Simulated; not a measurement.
# Spin-resolved density of states of MnBr₂

MnBr₂ (space group P3̄m1, No. 164); a = 3.820 Å and c = 6.190 Å. An LDA calculation by the program (a plane-wave cutoff of 420 eV and 12 × 12 × 6 k-points). Moments: Mn 4.4 μB, on a single atom of the cell; whether another order lies lower isn't shown here. The curves are smoothed (Gaussian, σ = 0.1 eV).

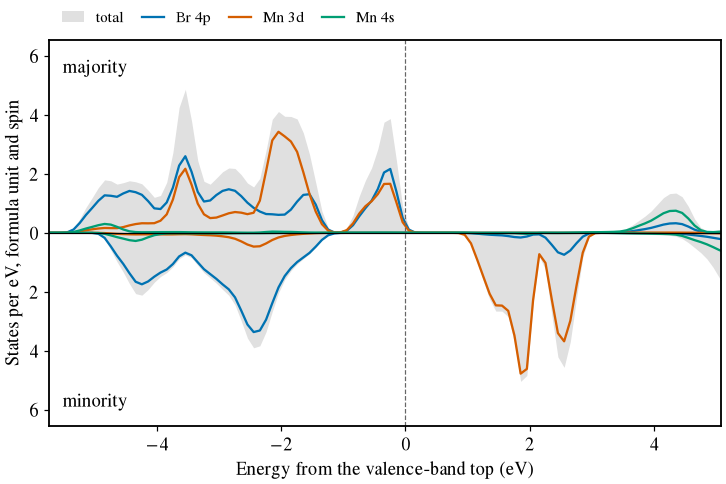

Filled majority states outnumber filled minority ones by 5.00 per formula unit: that is the net spin moment in μB. The gap is 1.1 eV wide, both spins counted. Averaged over filled and empty states, the Mn 3d states of the two spins are centred at −2.2 and 1.6 eV, an exchange splitting of 3.8 eV.

LDA as a rule gives too small a gap.

The run (SCF, fields at the nuclei and DOS, LDA, spin-polarised, MnBr2, 3 atoms, k-mesh 12×12×6, cutoff 420 eV, dense mesh 12×12×6) took 6.3 s on 8 threads of Arm Neoverse V2, shared host.
